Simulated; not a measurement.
## BP (F-43m): how ε∞ follows the gap

The empty bands of BP (F-43m) are shifted up rigidly by Δ, and ε∞ is computed for each shift.

It takes space group F-43m (No. 216, cubic). The conventional cell has a = 4.538 Å, b = 4.538 Å, c = 4.538 Å, α = 90.00°, β = 90.00°, γ = 90.00°. P on site c is surrounded by 4 B at 1.97 Å. B on site a is surrounded by 4 P at 1.97 Å.

Method: PBE, independent particles, k-mesh 8×8×8 with interpolation inside its cells, Gaussian parameter 0.1 eV.

Launch of the response step: `dft run input.yaml --threads 4 --pin off --max-ram 8192MiB --backend cpu --events-out ev --progress --plain --runs-dir out`. The series took 27 s in all, on 4 threads of AMD EPYC (Zen 3) (shared host).

```
Δ (eV)     ε∞
  0.00  9.492
  0.40  8.966
  0.80  8.505
  1.20  8.095
  1.60  7.731
  2.00      ?
```

With one effective transition at E₀ and fixed dipole strength, ε∞ − 1 = A/(E₀ + Δ), so 1/(ε∞ − 1) is linear in Δ.

Working, on the rows shown:

| x = Δ (eV) | y = 1/(ε∞ − 1) |
| --- | --- |
| 0 | 0.117758 |
| 0.4 | 0.125534 |
| 0.8 | 0.133245 |
| 1.2 | 0.140944 |
| 1.6 | 0.148566 |

Means: x̄ = 0.8, ȳ = 0.13321. Σ(x − x̄)(y − ȳ) = 0.03081, Σ(x − x̄)² = 1.6. Slope = 0.03081 / 1.6 = 0.01926; intercept = ȳ − slope · x̄ = 0.1178. Turned back into ε∞, the line misses the rows shown by at most 0.0033.

Predict the last column of the withheld row from the fit.

At x = 2 the line gives y = 0.15632, that is 7.397. The run gave 7.403, so the extrapolation is off by 0.0058, 0.3 % of the range in the table.

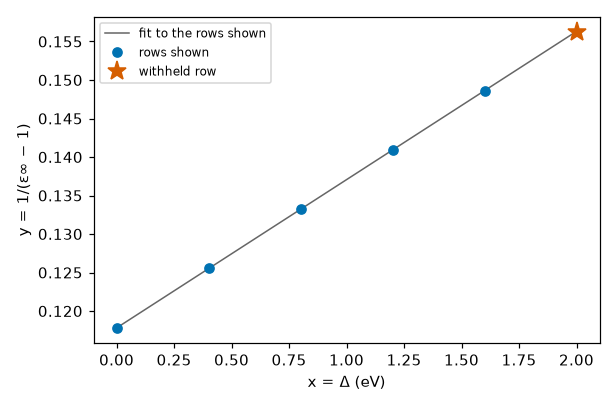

Refitted with all rows, the slope is 0.01921 and the intercept 0.11783. These give E₀ = intercept/slope = 6.1 eV, far above the least direct gap of 3.40 eV: most of the screening comes from transitions well over the edge. Over the first step ε∞ falls by 14 % per eV. Excitons are left out and so are local fields; PBE gaps are as a rule too small.

[Logs are printed without paths, hosts, clocks, repeated set-up lines and the standing remarks that a program may print on its own settings, such as how far it seeks lower states.]
